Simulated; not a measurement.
**SnSe₂: single-point calculation**

- system: SnSe₂ (slab, 3 atoms in the cell)
- method: DFT PBE, spin-orbit coupling, plane waves, PAW; levels and slopes on a dense k mesh at the converged density

The structure derives from an entry of the Crystallography Open Database. Figures and captions count atoms from 1; the log counts them from 0 in places.

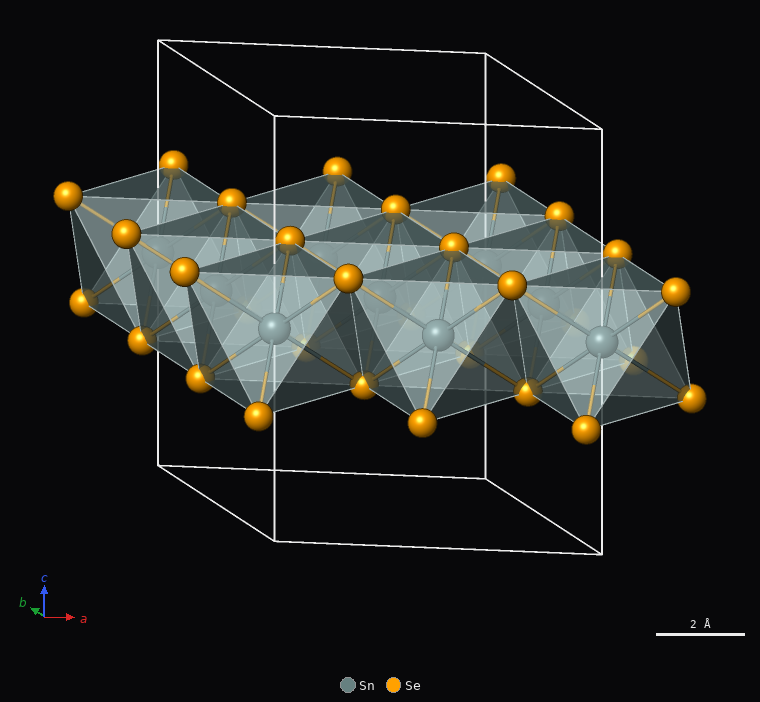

**Figure 1.** The structure as given in the input (polyhedral view of the 2 × 2 repeat of the cell, with the vacuum cut short, seen slightly off an axis; polyhedra are completed across the faces of the cell). An atom can appear more than once, as a periodic image.

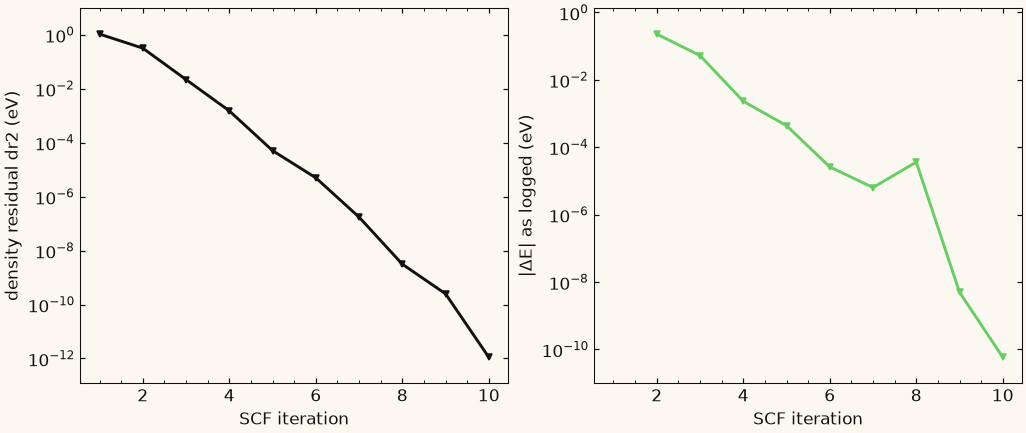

**Figure 2.** Convergence of the self-consistent field: density residual dr2 and size of the energy change against the SCF iteration. The residual falls at every step.

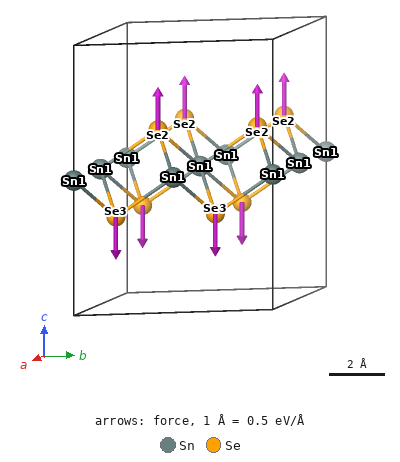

**Figure 3.** Forces on the atoms as pink arrows (ball-and-stick view of the 2 × 2 repeat of the cell, with the vacuum cut short, seen slightly off an axis; atoms are numbered from 1 in the order of the input). The largest act on Se2, Se3 (0.80 eV/Å). The geometry is not a stationary point of this energy.

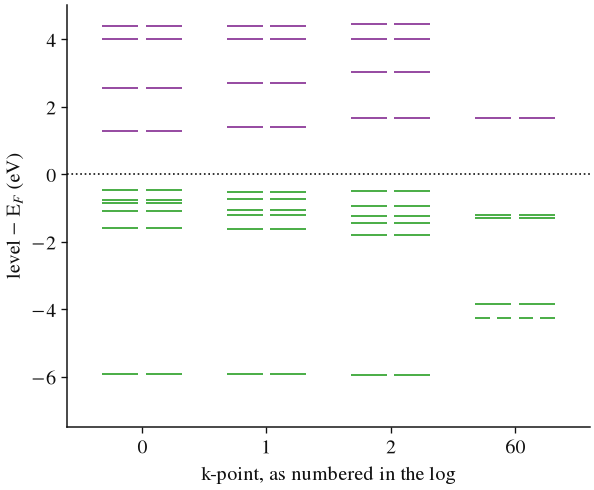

**Figure 4.** Kohn–Sham levels near the Fermi level (dotted) at the few k-points that the log prints; levels within 0.02 eV of each other stand side by side. Among these points the highest filled and lowest empty levels are 1.75 eV apart; the gap on the full mesh, 0.95 eV, has an edge at a point that isn't printed.

These pictures come from the run below.

**Input**
```yaml
crystal:
  lattice:
    - [3.81099878, 0.0, 0.0]
    - [-1.90549939, 3.30042176, 0.0]
    - [0.0, 0.0, 16.0685]
  atoms:
    - { symbol: Sn, position: [0.0, 0.0, 0.5] }
    - { symbol: Se, position: [0.33333333, 0.66666667, 0.59548184] }
    - { symbol: Se, position: [0.66666667, 0.33333333, 0.40451816] }
basis:
  ecutwfc: 420
kpoints:
  mp_grid: { grid: [24, 24, 1] }
hamiltonian:
  xc: pbe
  pseudopotentials: { kind: paw_fr }
scf:
  occupations: { method: gaussian, width: 0.05 }
output:
  forces: true
  eigenvalues: true
  eigenstates:
    nscf_kmesh: { grid: [30, 30, 1] }
    top_band: c12
    de_dk: true
    localisation: true
checkpoint:
  write: ck
  compress: false
  write_wavefunctions: false
  write_every: 100000
magnetization:
  noncollinear: true
  spin_orbit: true
```

Command:
```bash
dft run input.yaml --threads 1 --pin off --max-ram 3072MiB --backend cpu --events-out ev --progress --plain --runs-dir out
```

**What the program printed**
```
Engine: dft, aarch64-unknown-linux-gnu
Pseudopotentials: kind: paw_fr
Pseudopotential: Sn, paw_fr, valence charge 14, recommended cutoff 420 eV (normal), Sn.paw#standard-fr
Pseudopotential: Se, paw_fr, valence charge 16, recommended cutoff 420 eV (normal), Se.paw#standard-fr
Functional definition: PBE
  parameter kappa = 0.804
  parameter beta = 0.06672455060314922
  exchange = pbe_x(kappa = kappa, mu = beta*pi^2/3)
  correlation = pbe_c(beta = beta)
non-collinear run that drives no moment, with spin-orbit: no starting moment large enough to seed its density (crystal.atoms[].spin), no starting occupations that ask for one, no magnetisation constraint and no magnetic field, so the semilocal B_xc is pinned to zero
Crystal: 3 atoms, lattice volume = 202.108 Å³
Basis set: ecut = 420 eV, 3941 PW (Γ), exchange–correlation on 54×54×216 points (8 copies of the dense FFT grid, shifted against one another)
Bands: 56, of which v1, the nominal top of the filled ones, is band 46 counted from 1 (45 counted from 0)
Symmetry: 12 space group operations + 12 with time reversal
Magnetic group: BNS 164.86 (UNI 1316), of the structure as read, at distance tolerance 5.9e-5 Å
k-points: 61 of 576
Projection manifold: j_resolved (fully-relativistic pseudo-atomic orbitals)
Non-local potential: Sn, projectors of the file, l = 0: 2, l = 1: 4, l = 2: 4, l = 3: 4
Non-local potential: Se, projectors of the file, l = 0: 2, l = 1: 4, l = 2: 6, l = 3: 2
PAW form: soft (Blöchl's): semilocal exchange-correlation on the pseudo side does not see the compensation charge
PAW one-centre angular grid: Sn, 590 points (default); XC on 64 Gauss nodes
PAW one-centre angular grid: Se, 590 points (default); XC on 96 Gauss nodes
Initial density: superposition of atomic densities (neutral atoms: chi_scale 0, normalization atom)
Initial wavefunctions: pseudopotential atomic-orbital guess
Functional: x = pbe(κ = 0.804, μ = 0.2195149727645171), c = pbe(β = 0.06672455060314922)
iter 1 solved again at ethr=2.30e-3 eV; its pass at ethr=3.10e-3 eV (dr2=1.06e0 eV) is discarded
SCF iter   1: F=—  HF=-16966.062496 eV  |F-HF|=—  |Δ(HF+E_count)|=         —  Δρ=2.02e-2  dr2=1.06e0  dr2_m=0.00e0 (ungated)  ethr=2.30e-3  |M|=0.00e0 ∫|m|=0.00e0 μB  |m|>n=0.0e0 m-floor=0.0e0 τ_xc=0.0e0  β_m=0.30  ⟨swp⟩=1.6  Hψ=11475  notcnv=0
preconditioner: auto → Resta (q_TF=auto, 2.132 Å⁻¹)  ε∞=1.7  [insulator: Δε(μ)=1.251 eV  Ē_g=15.794 eV  σ=0.050 eV  W_gap=1.00  n_scr=40 (ndim 8)  ℏωp=13.3 eV  f_vac=0.602  D(μ)=0.00/eV (n_scr^D=0)  ε∞_Penn≈1.7  vacuum switching on, ρ_ref=1.8e-2 e/Å³]
spin=Noncollinear: Resta preconditioning applied to the charge; magnetization (m_x, m_y, m_z) channels mix plain (no charge-response kernel on spin).
SCF iter   2: F=—  HF=-16965.833623 eV  |F-HF|=—  |Δ(HF+E_count)|=   2.29e-1  Δρ=1.28e-2  dr2=3.18e-1  dr2_m=0.00e0 (ungated)  ethr=2.30e-3  |M|=0.00e0 ∫|m|=0.00e0 μB  |m|>n=0.0e0 m-floor=0.0e0 τ_xc=0.0e0  β_m=0.46  ⟨swp⟩=2.2  Hψ=2051  notcnv=0
SCF iter   3: F=—  HF=-16965.780882 eV  |F-HF|=—  |Δ(HF+E_count)|=   5.27e-2  Δρ=4.37e-3  dr2=2.18e-2  dr2_m=0.00e0 (ungated)  ethr=6.90e-4  |M|=0.00e0 ∫|m|=0.00e0 μB  |m|>n=0.0e0 m-floor=0.0e0 τ_xc=0.0e0  β_m=0.56  ⟨swp⟩=2.3  Hψ=2600  notcnv=0  defer=240
SCF iter   4: F=—  HF=-16965.783199 eV  |F-HF|=—  |Δ(HF+E_count)|=   2.32e-3  Δρ=1.10e-3  dr2=1.51e-3  dr2_m=0.00e0 (ungated)  ethr=4.73e-5  |M|=0.00e0 ∫|m|=0.00e0 μB  |m|>n=0.0e0 m-floor=0.0e0 τ_xc=0.0e0  β_m=0.63  ⟨swp⟩=2.3  Hψ=2230  notcnv=0  defer=246
SCF iter   5: F=—  HF=-16965.783638 eV  |F-HF|=—  |Δ(HF+E_count)|=   4.39e-4  Δρ=1.69e-4  dr2=5.07e-5  dr2_m=0.00e0 (ungated)  ethr=3.28e-6  |M|=0.00e0 ∫|m|=0.00e0 μB  |m|>n=0.0e0 m-floor=0.0e0 τ_xc=0.0e0  β_m=0.65  ⟨swp⟩=2.0  Hψ=1921  notcnv=0  defer=246
SCF iter   6: F=—  HF=-16965.783664 eV  |F-HF|=—  |Δ(HF+E_count)|=   2.61e-5  Δρ=5.97e-5  dr2=4.98e-6  dr2_m=0.00e0 (ungated)  ethr=1.10e-7  |M|=0.00e0 ∫|m|=0.00e0 μB  |m|>n=0.0e0 m-floor=0.0e0 τ_xc=0.0e0  β_m=0.74  ⟨swp⟩=2.9  Hψ=3081  notcnv=0  defer=246
SCF iter   7: F=—  HF=-16965.783670 eV  |F-HF|=—  |Δ(HF+E_count)|=   6.37e-6  Δρ=1.05e-5  dr2=1.74e-7  dr2_m=0.00e0 (ungated)  ethr=1.08e-8  |M|=0.00e0 ∫|m|=0.00e0 μB  |m|>n=0.0e0 m-floor=0.0e0 τ_xc=0.0e0  β_m=0.82  ⟨swp⟩=2.0  Hψ=2051  notcnv=0  defer=246
SCF iter   8: F=—  HF=-16965.783706 eV  |F-HF|=—  |Δ(HF+E_count)|=   3.63e-5  Δρ=1.47e-6  dr2=3.14e-9  dr2_m=0.00e0 (ungated)  ethr=3.79e-10  |M|=0.00e0 ∫|m|=0.00e0 μB  |m|>n=0.0e0 m-floor=0.0e0 τ_xc=0.0e0  β_m=0.91  ⟨swp⟩=3.2  Hψ=3205  notcnv=0  defer=246
SCF iter   9: F=—  HF=-16965.783706 eV  |F-HF|=—  |Δ(HF+E_count)|=   4.96e-9  Δρ=2.54e-7  dr2=2.49e-10  dr2_m=0.00e0 (ungated)  ethr=6.83e-12  |M|=0.00e0 ∫|m|=0.00e0 μB  |m|>n=0.0e0 m-floor=0.0e0 τ_xc=0.0e0  β_m=0.93  ⟨swp⟩=2.1  Hψ=2422  notcnv=0  defer=246
SCF iter  10: F=-16965.783706 eV  HF=-16965.783706 eV  |F-HF|=1.82e-11  |Δ(HF+E_count)|=  5.82e-11  Δρ=2.11e-8  dr2=1.11e-12  dr2_m=0.00e0 (ungated)  ethr=1.00e-12  |M|=0.00e0 ∫|m|=0.00e0 μB  |m|>n=0.0e0 m-floor=0.0e0 τ_xc=0.0e0  ⟨swp⟩=13.5  Hψ=10794  notcnv=0
SCF 1 converged in 10 iterations: F = -16965.783706 eV  dr2 = 1.11e-12
  greatest PAW one-centre occupation: 0.999 electrons in one spin orbital (limit 2), on the Se atom at site 2 (counted from 0), in its partial waves of l = 2
NSCF: frozen V_eff on 91 k-points
SCF converged after 10 iterations
Magnetization: |M| = 0.0000 μB,  M = (+0.0000, +0.0000, +0.0000) μB
Absolute magnetization: 0.0000 μB (∫|m|)
  site 0: m = (+0.0000, +0.0000, +0.0000) μB, |m| = 0.0000 μB  (R = 1.11 Å)
  site 1: m = (+0.0000, +0.0000, +0.0000) μB, |m| = 0.0000 μB  (R = 1.11 Å)
  site 2: m = (+0.0000, +0.0000, +0.0000) μB, |m| = 0.0000 μB  (R = 1.11 Å)
Free energy (F): -16965.783706 eV
Harris-Foulkes:  -16965.783706 eV  (|F-HF|=1.82e-11)
Internal energy: -16965.783706 eV  (E = F + TS)
E sigma→0 (E₀):  -16965.783706 eV
Fermi energy:    -0.230203 eV
--- Per-component energies (eV) ---
  E_band       = -1255.354748
  E_kinetic    = 426.392475
  E_local      = -25880.894492  (includes V_loc(G=0)·N_el)
  E_nonlocal   = -1221.856804
  E_hartree    = 12819.157466
  E_xc         = -590.368560
  E_vxc        = -291.767272  (∫ρ·V_xc dr)
  E_paw        = -7966.985862  (= ΣΔE_a)
  E_vpaw       = 74.457626  (= ΣTr[D̂ρ^β])
  E_aug_tail   = -0.001221  (compensation charges beyond the density's cutoff)
  E_ewald      = 5448.773291
  E_smearing   = -0.000000  (= −TS)
  E_closure    = -0.000000  (closes the sum)
  Σ components = -16965.783706   (vs F -16965.783706, Δ=0.00e0)
--- Forces (eV/Å), atoms counted from 1 ---
  atom   1  Sn    -0.00000000     0.00000000     0.00000000
  atom   2  Se     0.00000000    -0.00000000     0.80132473
  atom   3  Se     0.00000000     0.00000000    -0.80132473
  max |Σ_I F_I| component: 6.31e-30 eV/Å
--- Band table (eV; the first three rows and the last of 61) ---
  k-point 0: bands = ["-47.8545", "-47.8545", "-47.8544", "-47.8544", "-47.8165", "-47.8165", "-47.8162", "-47.8162", "-46.9690", "-46.9690", "-46.9690", "-46.9690", "-46.9368", "-46.9368", "-46.9365", "-46.9365", "-46.9198", "-46.9198", "-46.9196", "-46.9196", "-22.4130", "-22.4130", "-22.3915", "-22.3915", "-21.3930", "-21.3930", "-21.3621", "-21.3621", "-21.3506", "-21.3506", "-14.4220", "-14.4220", "-12.9117", "-12.9117", "-6.1426", "-6.1426", "-1.8195", "-1.8195", "-1.3242", "-1.3242", "-1.0924", "-1.0924", "-0.9789", "-0.9789", "-0.7036", "-0.7036", "1.0482", "1.0482", "2.3432", "2.3432", "3.7723", "3.7723", "4.1792", "4.1792", "4.8488", "4.8488"]
  k-point 1: bands = ["-47.8545", "-47.8545", "-47.8544", "-47.8544", "-47.8165", "-47.8165", "-47.8162", "-47.8162", "-46.9690", "-46.9690", "-46.9690", "-46.9690", "-46.9368", "-46.9368", "-46.9365", "-46.9365", "-46.9198", "-46.9198", "-46.9196", "-46.9196", "-22.4128", "-22.4128", "-22.3916", "-22.3916", "-21.3928", "-21.3928", "-21.3625", "-21.3625", "-21.3504", "-21.3504", "-14.4047", "-14.4047", "-12.8992", "-12.8992", "-6.1475", "-6.1475", "-1.8415", "-1.8415", "-1.4299", "-1.4299", "-1.2827", "-1.2827", "-0.9548", "-0.9548", "-0.7393", "-0.7393", "1.1757", "1.1757", "2.4817", "2.4817", "3.7700", "3.7700", "4.1689", "4.1689", "4.9030", "4.9030"]
  k-point 2: bands = ["-47.8545", "-47.8545", "-47.8544", "-47.8544", "-47.8165", "-47.8165", "-47.8162", "-47.8162", "-46.9690", "-46.9690", "-46.9690", "-46.9690", "-46.9368", "-46.9368", "-46.9365", "-46.9365", "-46.9198", "-46.9198", "-46.9196", "-46.9196", "-22.4125", "-22.4125", "-22.3920", "-22.3920", "-21.3924", "-21.3924", "-21.3638", "-21.3638", "-21.3498", "-21.3498", "-14.3528", "-14.3528", "-12.8625", "-12.8625", "-6.1649", "-6.1649", "-2.0305", "-2.0305", "-1.6817", "-1.6817", "-1.4721", "-1.4721", "-1.1612", "-1.1612", "-0.7289", "-0.7289", "1.4516", "1.4516", "2.7922", "2.7922", "3.7677", "3.7677", "4.2260", "4.2260", "5.0355", "5.0355"]
  k-point 60: bands = ["-47.8542", "-47.8542", "-47.8542", "-47.8542", "-47.8163", "-47.8163", "-47.8163", "-47.8163", "-46.9686", "-46.9686", "-46.9686", "-46.9686", "-46.9367", "-46.9367", "-46.9367", "-46.9367", "-46.9195", "-46.9195", "-46.9195", "-46.9195", "-22.4061", "-22.4061", "-22.4002", "-22.4002", "-21.3899", "-21.3899", "-21.3835", "-21.3835", "-21.3344", "-21.3344", "-12.3881", "-12.3881", "-12.3747", "-12.3747", "-7.9746", "-7.9746", "-4.4831", "-4.4831", "-4.4754", "-4.4754", "-4.0595", "-4.0595", "-1.5083", "-1.5083", "-1.4361", "-1.4361", "1.4409", "1.4409", "4.8141", "4.8141", "4.9944", "4.9944", "6.2190", "6.2190", "7.3380", "7.3380"]
```

**Summary**

| quantity | value |
| --- | --- |
| outcome | converged |
| electrons treated | 46 |
| free energy | −16965.7837 eV |
| Fermi energy | −0.230 eV |
| gap on the k-point mesh | 0.95 eV |
| net moment of the cell | 0.00 μB |
| integrated absolute moment | 0.00 μB |
| largest force (length of the vector) | 0.801 eV/Å |
| hardware | 1 thread of Arm Neoverse V2, 112 GiB of memory available, shared host |
| wall time | 8.3 min |
| peak memory | 1.2 GiB |
